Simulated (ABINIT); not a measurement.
# RbCl (Fm-3m): Bethe-Salpeter spectra with ABINIT

Wanted: excitons and ε₂ of RbCl (Fm-3m), with cost.

Program: ABINIT 10.8.3. Level of theory: PBE and many-body steps on it, plane waves. Results are calculated unless marked as measured.

**1. Set-up**

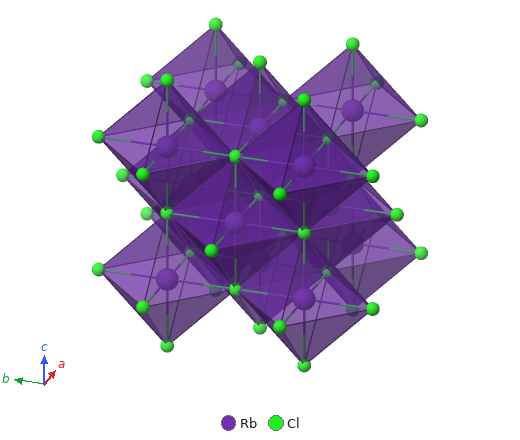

Start, viewed from a free direction; rubidium purple, chlorine green. This picture shows the conventional cell, with its axes. Some periodic images of atoms are drawn too.

As a file:

```cif
data_structure
_symmetry_space_group_name_H-M 'P 1'
_symmetry_Int_Tables_number 1
_cell_length_a 4.6521
_cell_length_b 4.6521
_cell_length_c 4.6521
_cell_angle_alpha 60.000
_cell_angle_beta 60.000
_cell_angle_gamma 60.000
_cell_volume 71.19
loop_
_atom_site_label
_atom_site_type_symbol
_atom_site_fract_x
_atom_site_fract_y
_atom_site_fract_z
_atom_site_occupancy
Rb1 Rb 0.00000 0.00000 0.00000 1
Cl2 Cl 0.50000 0.50000 0.50000 1
```

The cell and positions come from the Crystallography Open Database and are kept as given unless a step says otherwise.

**2. Empty states on the mesh, 4×4×4 mesh, 406 bands**

This step: ABINIT 10.8.3; DFT, PBE, plane waves, norm-conserving pseudopotentials.

The sums over transitions need many empty states on a uniform mesh; this step solves for them.

File run.abi:

```
acell 3*1.0 Angstrom
rprim 
  -0.000000000000 3.289500000000 3.289500000000
  3.289500000000 -0.000000000000 3.289500000000
  3.289500000000 3.289500000000 -0.000000000000
ntypat 2
znucl 37 17
natom 2
typat 1 2
xred 
  0.000000000000 0.000000000000 0.000000000000
  0.500000000000 0.500000000000 0.500000000000
pp_dirpath "pseudos"
pseudos "Rb.upf, Cl.upf"
ecut 25
ngkpt 4 4 4
nshiftk 1
shiftk 0 0 0
kptopt 1
chksymbreak 0
irdden 1
istwfk *1
nband 406
prtvol 0
optdriver 6
gwr_task "HDIAGO"
paral_kgb 0
occopt 1
indata_prefix "in"
outdata_prefix "out"
tmpdata_prefix "tmp"
```

Run with:

```sh
$ OMP_NUM_THREADS=1 mpirun -n 4 abinit run.abi > log
```

The log of the run:

```text
.Version 10.8.3 of ABINIT. v10.8.2 released Aug 2026.

 Symmetries : space group Fm -3 m (#225); Bravais cF (face-center cubic)
[... echo of the input left out ...]
== DATASET  1 ==================================================================
-   mpi_nproc: 4, omp_nthreads: 1 (-1 if OMP is not activated)

--- !DatasetInfo
iteration_state: {dtset: 1, }
dimensions: {natom: 2, nkpt: 8, mband: 406, nsppol: 1, nspinor: 1, nspden: 1, mpw: 2884, }
cutoff_energies: {ecut:  25.0, pawecutdg:  -1.0, }
[...]
Direct band gap semiconductor
 Fundamental gap:     5.003 (eV)
   VBM:    -1.409 (eV) at k: [ 0.0000E+00,  0.0000E+00,  0.0000E+00]
   CBM:     3.594 (eV) at k: [ 0.0000E+00,  0.0000E+00,  0.0000E+00]
 Direct gap:         5.003 (eV) at k: [ 0.0000E+00,  0.0000E+00,  0.0000E+00]

== END DATASET(S) ==============================================================
================================================================================

 -outvars: echo values of variables after computation  --------
           etotal      0.0000000000E+00
            nband         406
             nkpt           8
          spgroup         225
 [... the other variables as echoed above ...]

 Calculation completed.
```

It took 46 s on 4 MPI ranks of Arm Neoverse V1, shared host; peak memory 2 GiB; 3 min of CPU time.

Numbers from this step:

| Property | Result |
| --- | --- |
| gap | 5.003 eV |
| k of the valence top | 0, 0, 0 |
| k of the conduction bottom | 0, 0, 0 |
| least direct gap | 5.003 eV |
| k points computed | 8 |
| lowest point of the top converged band, above the valence top | 175.3889 eV |

On this mesh the gap is 5.003 eV.

The density comes from a self-consistent run that is not shown.

**3. Screening, 4×4×4 mesh, 398 bands, screening to 239.5 eV**

The RPA dielectric matrix is built and inverted for each q.

This step: RPA screening on PBE, plane waves, norm-conserving pseudopotentials.

Edit run.abi of step 2 so:

```diff
@@ -20,10 +20,11 @@
 chksymbreak 0
-irdden 1
 istwfk *1
-nband 406
-prtvol 0
-optdriver 6
-gwr_task "HDIAGO"
-paral_kgb 0
 occopt 1
+irdwfk 1
+optdriver 3
+nband 398
+ecuteps 8.8
+inclvkb 2
+awtr 1
+symchi 1
 indata_prefix "in"
```

The log of the run:

```text
.Version 10.8.3 of ABINIT. v10.8.2 released Aug 2026.

 Symmetries : space group Fm -3 m (#225); Bravais cF (face-center cubic)
[... echo of the input left out ...]
== DATASET  1 ==================================================================
-   mpi_nproc: 4, omp_nthreads: 1 (-1 if OMP is not activated)

--- !DatasetInfo
iteration_state: {dtset: 1, }
dimensions: {natom: 2, nkpt: 8, mband: 398, nsppol: 1, nspinor: 1, nspden: 1, mpw: 2884, }
cutoff_energies: {ecut:  25.0, pawecutdg:  -1.0, }
[...]
--------------------------------------------------------------------------------
[... chi0 elements left out ...]
 For q-point:  0.000010 0.000020 0.000030
  dielectric constant =   2.1892
  dielectric constant without local fields =   2.6009

  Average fulfillment of the sum rule on Im[epsilon] for q-point    1 :     93.29  [%]
[... wings left out ...]
  q-point number  2        q = ( 0.250000, 0.000000, 0.000000) [r.l.u.]
--------------------------------------------------------------------------------
[... chi0 elements left out ...]
  Average fulfillment of the sum rule on Im[epsilon] for q-point    2 :     94.74  [%]

 [... 6 further q-points ...]
```

It took 3.9 min on 4 MPI ranks; peak memory 2.3 GiB; 16 min of CPU time.

This step gave:

* ε∞ with local fields, on this mesh, along the program's q direction: 2.189
* the same without local fields: 2.601
* plasma frequency: 17.60 eV
* plane waves in the screening matrix: 609

Local fields lower ε∞ by 16 %.

**4. Self-energy, 4×4×4 mesh, 398 bands, screening to 239.5 eV**

The self-energy is evaluated for the states that the input lists, and the levels follow from it, in one-shot runs by the linearised quasiparticle equation.

This step: G0W0 on PBE, plane waves, norm-conserving pseudopotentials.

Edit run.abi of step 3 so:

```diff
@@ -23,8 +23,15 @@
 irdwfk 1
-optdriver 3
+optdriver 4
 nband 398
+gwcalctyp 0
+ecutsigx 25
+symsigma 1
+nkptgw 1
+kptgw 
+  0.0000000000 0.0000000000 0.0000000000
+bdgw 
+  6 12
 ecuteps 8.8
-inclvkb 2
-awtr 1
-symchi 1
+irdscr 1
+ppmodel 1
 indata_prefix "in"
```

The log of the run:

```text
.Version 10.8.3 of ABINIT. v10.8.2 released Aug 2026.

 Symmetries : space group Fm -3 m (#225); Bravais cF (face-center cubic)
[... echo of the input left out ...]
== DATASET  1 ==================================================================
-   mpi_nproc: 4, omp_nthreads: 1 (-1 if OMP is not activated)

--- !DatasetInfo
iteration_state: {dtset: 1, }
dimensions: {natom: 2, nkpt: 8, mband: 398, nsppol: 1, nspinor: 1, nspden: 1, mpw: 2884, }
cutoff_energies: {ecut:  25.0, pawecutdg:  -1.0, }
[...]
10   6.578  -7.734  -3.429  -2.951   0.871  -0.148  -6.554   1.180   7.758
       11   6.578  -7.734  -3.429  -2.951   0.871  -0.148  -6.554   1.180   7.758
       12   6.578  -7.734  -3.429  -2.951   0.871  -0.148  -6.554   1.180   7.758

== END DATASET(S) ==============================================================
================================================================================

 -outvars: echo values of variables after computation  --------
           etotal      0.0000000000E+00
            nband         398
             nkpt           8
          spgroup         225
 [... the other variables as echoed above ...]

 Calculation completed.
```

It took 99 s on 4 MPI ranks; peak memory 2.8 GiB.

This step gave:

| Quantity | Value |
| --- | --- |
| G0W0 gap on the points computed | 7.898 eV |
| starting gap on the mesh | 5.003 eV |
| k of the valence top | 0, 0, 0 |
| k of the conduction bottom | 0, 0, 0 |
| least direct G0W0 gap on the computed points | 7.898 eV |

The gap on the mesh goes from 5.00 eV to 7.90 eV, a correction of +2.90 eV.

The gap opens by 2.895 eV; the next steps shift the empty bands rigidly by 2.895 eV.

**5. Excitons**

Optical absorption needs the electron-hole interaction, solved here in a basis of vertical transitions on the mesh.

This step: Bethe-Salpeter equation on PBE with a scissors shift, plane waves, norm-conserving pseudopotentials.

Edit run.abi of step 4 so:

```diff
@@ -23,15 +23,17 @@
 irdwfk 1
-optdriver 4
-nband 398
-gwcalctyp 0
-ecutsigx 25
-symsigma 1
-nkptgw 1
-kptgw 
-  0.0000000000 0.0000000000 0.0000000000
-bdgw 
-  6 12
-ecuteps 8.8
+optdriver 99
+bs_calctype 1
+mbpt_sciss 2.895 eV
+bs_loband 6
+nband 14
+bs_exchange_term 1
+bs_coulomb_term 11
+bs_coupling 0
+bs_algorithm 1
+bs_freq_mesh 0 14 0.1 eV
+zcut 0.15 eV
+ecuteps 4
+ecutwfn 12.5
+inclvkb 2
 irdscr 1
-ppmodel 1
 indata_prefix "in"
```

The log of the run:

```text
.Version 10.8.3 of ABINIT. v10.8.2 released Aug 2026.

 Symmetries : space group Fm -3 m (#225); Bravais cF (face-center cubic)
[... echo of the input left out ...]
== DATASET  1 ==================================================================
-   mpi_nproc: 4, omp_nthreads: 1 (-1 if OMP is not activated)

--- !DatasetInfo
iteration_state: {dtset: 1, }
dimensions: {natom: 2, nkpt: 8, mband: 14, nsppol: 1, nspinor: 1, nspden: 1, mpw: 1036, }
cutoff_energies: {ecut:  12.5, pawecutdg:  -1.0, }
electrons: {nelect:   1.60000000E+01, charge:   0.00000000E+00, occopt:   1.00000000E+00, tsmear:   1.00000000E-02, }

 Exciton: Calculation of dielectric properties by solving the Bethe-Salpeter equation
 in frequency domain and reciprocal space on a transitions basis set.
 Based on a program developed by L. Reining, V. Olevano, F. Sottile,
 S. Albrecht, and G. Onida. Incorporated in ABINIT by M. Giantomassi.

.Using double precision arithmetic ; gwpc =  8

[... cell and pseudopotentials left out ...]
--------------------------------------------------------------------------------

 ==== K-mesh for the wavefunctions ====
 Number of points in the irreducible wedge :     8
[... list of points left out ...]
 Together with 48 symmetry operations and time-reversal symmetry
 yields    64 points in the full Brillouin Zone.

 ==== Q-mesh for the screening function ====
 Number of points in the irreducible wedge :     8
[... list of points left out ...]
 Together with 48 symmetry operations and time-reversal symmetry
 yields    64 points in the full Brillouin Zone.

 vcoul_init : cutoff-mode = AUXILIARY_FUNCTION
 q-points for optical limit:   1
     1)      0.000010    0.000020    0.000030
 setmesh: FFT mesh size selected  =    24x   24x   24
          total number of points  =        13824

 ==== Fundamental parameters for the solution of the Bethe-Salpeter equation: ====
 Algorithm: Direct diagonalization.
 Dimension of the v, W matrices,  npweps  = 169
 Cutoff for the wavefunctions,    npwwfn  = 965
 Number of k-points in the IBZ,   nkibz   = 8
 Highest empty band included,     nband   = 14
 === Spin UP ===
 Number of resonant transitions          1152
 Lowest occupied state                   6
 Highest occupied state                  8
 Lowest unoccupied state                 9
 Highest unoccupied state                14
 Minimum frequency [eV]           Emin    =   0.00
 Maximum frequency [eV]           Emax    =  14.00
 Frequency step [eV]              dE      =   0.10
 Lorentzian broadening [eV]       eta     =   0.15
 RPA L0 with KS energies and KS wavefunctions
 Scissors operator energy [eV] =          2.90
 Local fields effects (v term) included
 Excitonic effects (W term) included
 Full W_GG' included
 W is read from an external SCR file
 Resonant-only calculation (Hermitian case)

 Calculating epsilon_Macro(q-->0,w), along the following directions:
 q = (  1.142400  0.000000  0.000000) [r.l.u.]
 q = (  0.000000  1.142400  0.000000) [r.l.u.]
 q = (  0.000000  0.000000  1.142400) [r.l.u.]
 q = (  0.000000  0.989348  0.989348) [r.l.u.]
 q = (  0.989348  0.000000  0.989348) [r.l.u.]
 q = (  0.989348  0.989348  0.000000) [r.l.u.]
 Number of electrons calculated from density =   15.9965; Expected =   16.0000
 average of density, n =  0.033297
 r_s =    1.9283
 omega_plasma =   17.6019 [eV]

. Writing resonant excitonic Hamiltonian on file out_BSR; file size=   0.01 [Gb].
 Direct diagonalization of the resonant excitonic Hamiltonian, Matrix size= 1152
. Using LAPACK sequential version.
 Excitonic eigenvalues in eV up to n=   32
   6.64673   6.64986   6.65013   7.58712   7.59764   7.59861   7.91355   7.93858
   7.95395   7.98722   8.01267   8.02379   8.02511   8.07868   8.08304   8.09143
   8.09646   8.09851   8.10731   8.11237   8.13187   8.15714   8.24824   8.24978
   8.25072   8.28625   8.28680   8.30474   8.30760   8.31900   8.32736   8.34507

 First excitonic eigenvalue=    6.65 [eV]
 Last  excitonic eigenvalue=   14.37 [eV]

 GW  direct gap       7.90  0.00 [eV]
 EXC direct gap       6.65  0.00 [eV]
 EXC binding energy   1.25  0.00 [eV]

 Excitonic eigenvalues up to the GW energy gap [eV]
  1 (  6.65  0.00)
  2 (  6.65  0.00)
  3 (  6.65  0.00)
  4 (  7.59  0.00)
  5 (  7.60  0.00)
  6 (  7.60  0.00)

 Macroscopic dielectric function:
 omega [eV] <KS_RPA_nlf>  <GW_RPA_nlf>  <BSE>
   0.0000   1.9773   0.0000   1.7261   0.0000   1.8716   0.0000
   0.1000   1.9774   0.0004   1.7262   0.0002   1.8717   0.0003
   0.2000   1.9779   0.0009   1.7264   0.0003   1.8720   0.0006
   0.3000   1.9786   0.0013   1.7266   0.0005   1.8726   0.0010
   0.4000   1.9797   0.0018   1.7270   0.0007   1.8733   0.0013
   0.5000   1.9810   0.0023   1.7276   0.0009   1.8743   0.0016
   0.6000   1.9827   0.0027   1.7282   0.0010   1.8755   0.0020
   0.7000   1.9846   0.0032   1.7290   0.0012   1.8769   0.0023
   0.8000   1.9869   0.0037   1.7298   0.0014   1.8786   0.0026
   0.9000   1.9895   0.0042   1.7308   0.0016   1.8804   0.0030

 Writing KS-RPA macroscopic dielectric function without local fields to file: out_RPA_NLF_MDF
 Writing GW-RPA macroscopic dielectric function without local fields to file: out_GW_NLF_MDF
 Writing EXC Macroscopic dielectric function to file: out_EXC_MDF

== END DATASET(S) ==============================================================
================================================================================

 -outvars: echo values of variables after computation  --------
           etotal      0.0000000000E+00
            nband          14
             nkpt           8
          spgroup         225
 [... the other variables as echoed above ...]

 Calculation completed.
```

It took 48 s on 4 MPI ranks; peak memory 0.37 GiB.

Numbers from this step:

| Quantity | Value |
| --- | --- |
| direct gap of the transition levels | 7.898 eV |
| transitions in the window | 1152 |
| first strong exciton (over a fiftieth of the strongest listed) | 6.647 eV |
| lowest state | 6.647 eV |
| binding of the lowest state below the direct gap | 1.251 eV |
| Coulomb term of one mesh cell | 1.127 eV |

The binding is 1.1 times the screened Coulomb term of one mesh cell (1.13 eV), so it is not shown settled.

The lowest state lies at 6.647 eV, 1.251 eV under the direct gap.

Lines within 3 meV are set at the lowest of them, and the highest group, which the list may cut short, is left out; lines within 3 meV are set at the lowest of them, and the highest group, which the list may cut short, is left out. Exciton lines, with heights relative to the strongest:

```csv
position (eV),lines merged,"oscillator strength, relative"
6.647,1,39
6.650,2,72
7.587,1,56
7.598,2,100
7.913,1,0.2
7.939,1,4.9
7.954,1,4.5
7.987,1,14
8.013,1,0.0
8.024,2,0.1
8.079,1,0.0
```

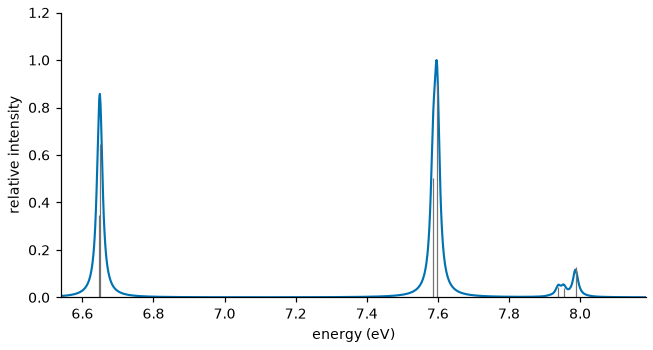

The exciton spectrum, broadened with Lorentzians of width 0.018 eV; bars mark the lines.

The ε₂ has structure finer than the step of the table below, so its rows give means over 1 eV, whole bins alone (the curve runs from 0 to 13.9 eV). Peaks (eV: height): BSE 6.7: 2.51, 7.6: 3.97, 9.1: 1.82, 9.9: 1.94, 10.6: 3.00, 11.1: 2.80, 12.6: 2.74; no electron-hole interaction 9.3: 2.88, 11.1: 3.90, 12.5: 3.70, 13.6: 3.90; Kohn-Sham, no shift 6.4: 2.85, 8.2: 3.93, 9.6: 3.70, 10.7: 3.91.

Mean over the three Cartesian directions of q; broadening 0.15 eV; transition window only. Limits: finite bands, cutoff and mesh; no spin-orbit coupling; exciton not shown settled in the k mesh. The ε₂ by photon energy; means over each step:

```csv
photon energy (eV),BSE,no electron-hole interaction,"Kohn-Sham, no shift"
1,0.00338,0.00176,0.0047
2,0.00744,0.00373,0.0106
3,0.0134,0.00615,0.0203
4,0.0240,0.00946,0.0469
5,0.0515,0.0147,0.270
6,0.332,0.0243,0.935
7,1.43,0.0564,1.67
8,1.80,0.281,2.68
9,1.47,1.13,1.52
10,1.56,1.71,3.06
11,2.43,2.59,2.15
12,1.87,1.72,0.520
13,1.50,3.08,0.0724
```

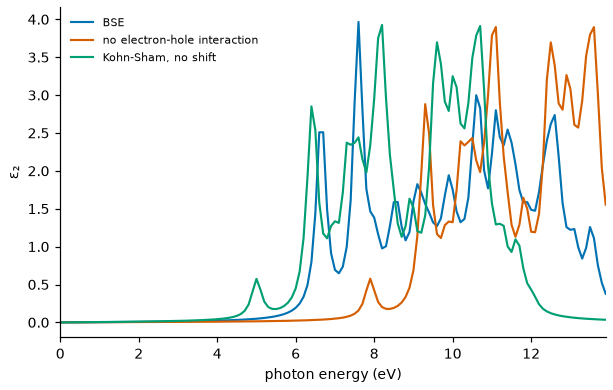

ε₂ against photon energy.

**6. Triplet (no exchange term)**

Edit run.abi of step 5 so:

```diff
@@ -27,4 +27,4 @@
 bs_loband 6
-nband 14
-bs_exchange_term 1
+nband 12
+bs_exchange_term 0
 bs_coulomb_term 11
@@ -32,3 +32,3 @@
 bs_algorithm 1
-bs_freq_mesh 0 14 0.1 eV
+bs_freq_mesh 0 12 0.1 eV
 zcut 0.15 eV
```

The log of the run:

```text
.Version 10.8.3 of ABINIT. v10.8.2 released Aug 2026.

 Symmetries : space group Fm -3 m (#225); Bravais cF (face-center cubic)
[... echo of the input left out ...]
== DATASET  1 ==================================================================
-   mpi_nproc: 4, omp_nthreads: 1 (-1 if OMP is not activated)

--- !DatasetInfo
iteration_state: {dtset: 1, }
dimensions: {natom: 2, nkpt: 8, mband: 12, nsppol: 1, nspinor: 1, nspden: 1, mpw: 1036, }
cutoff_energies: {ecut:  12.5, pawecutdg:  -1.0, }
electrons: {nelect:   1.60000000E+01, charge:   0.00000000E+00, occopt:   1.00000000E+00, tsmear:   1.00000000E-02, }

 Exciton: Calculation of dielectric properties by solving the Bethe-Salpeter equation
 in frequency domain and reciprocal space on a transitions basis set.
 Based on a program developed by L. Reining, V. Olevano, F. Sottile,
 S. Albrecht, and G. Onida. Incorporated in ABINIT by M. Giantomassi.

.Using double precision arithmetic ; gwpc =  8

[... cell and pseudopotentials left out ...]
--------------------------------------------------------------------------------

 ==== K-mesh for the wavefunctions ====
 Number of points in the irreducible wedge :     8
[... list of points left out ...]
 Together with 48 symmetry operations and time-reversal symmetry
 yields    64 points in the full Brillouin Zone.

 ==== Q-mesh for the screening function ====
 Number of points in the irreducible wedge :     8
[... list of points left out ...]
 Together with 48 symmetry operations and time-reversal symmetry
 yields    64 points in the full Brillouin Zone.

 vcoul_init : cutoff-mode = AUXILIARY_FUNCTION
 q-points for optical limit:   1
     1)      0.000010    0.000020    0.000030
 setmesh: FFT mesh size selected  =    24x   24x   24
[...]
average of density, n =  0.033297
 r_s =    1.9283
 omega_plasma =   17.6019 [eV]

. Writing resonant excitonic Hamiltonian on file out_BSR; file size=   0.00 [Gb].
 Direct diagonalization of the resonant excitonic Hamiltonian, Matrix size= 768
. Using LAPACK sequential version.
 Excitonic eigenvalues in eV up to n=   32
   6.59131   6.59648   6.59674   7.49291   7.50992   7.51095   7.86981   7.87507
   7.89855   7.90105   8.01717   8.02400   8.02682   8.04816   8.05377   8.06315
   8.06494   8.06703   8.07936   8.08606   8.10308   8.14768   8.21935   8.25304
   8.25588   8.25614   8.27555   8.27675   8.30075   8.30494   8.31761   8.32745

 First excitonic eigenvalue=    6.59 [eV]
 Last  excitonic eigenvalue=   12.86 [eV]

 GW  direct gap       7.90  0.00 [eV]
 EXC direct gap       6.59  0.00 [eV]
 EXC binding energy   1.31  0.00 [eV]

 Excitonic eigenvalues up to the GW energy gap [eV]
  1 (  6.59  0.00)
  2 (  6.60  0.00)
  3 (  6.60  0.00)
[...]
7 (  7.87  0.00)
  8 (  7.88  0.00)

 Macroscopic dielectric function:
 omega [eV] <KS_RPA_nlf>  <GW_RPA_nlf>  <BSE>
   0.0000   1.7869   0.0000   1.5766   0.0000   1.7403   0.0000
   0.1000   1.7870   0.0004   1.5766   0.0001   1.7405   0.0003
   0.2000   1.7874   0.0008   1.5768   0.0003   1.7408   0.0007
[...]
0.8000   1.7954   0.0033   1.5797   0.0012   1.7475   0.0027
   0.9000   1.7977   0.0037   1.5806   0.0014   1.7494   0.0031

 Writing KS-RPA macroscopic dielectric function without local fields to file: out_RPA_NLF_MDF
 Writing GW-RPA macroscopic dielectric function without local fields to file: out_GW_NLF_MDF
 Writing EXC Macroscopic dielectric function to file: out_EXC_MDF

== END DATASET(S) ==============================================================
================================================================================

 -outvars: echo values of variables after computation  --------
           etotal      0.0000000000E+00
            nband          12
             nkpt           8
          spgroup         225
 [... the other variables as echoed above ...]

 Calculation completed.
```

Run time: 23 s. Hardware: 4 MPI ranks; peak memory 0.34 GiB.

The lowest triplet lies at 6.591 eV; without spin-orbit coupling triplets are dark, so no spectrum is read.

(Continued in part 2 of 3.)

[Paths, hosts, dates, memory and timing lines, banners, echoed tables and standing remarks are left out of the program output.]

[Logs are printed without paths, hosts, clocks, repeated set-up lines and the standing remarks that a program may print on its own settings, such as how far it seeks lower states.]

[Runs of the session that timed out or met a known fault of the program may be left out.]

[Hosts, paths, dates, database ids (printed as entryN), source tags and the programs' standing remarks are cut or masked in the printed files.]

[G0W0 gaps are taken among the corrected bands and points alone; a level outside them can change the order at an edge.]

[Where the unnamed code stands beside ABINIT at settings called matched, ABINIT's density can come from a denser mesh and the files from another edition; pairs whose starting gaps differed by over 0.03 eV were left out, so agreement reads better than it is.]
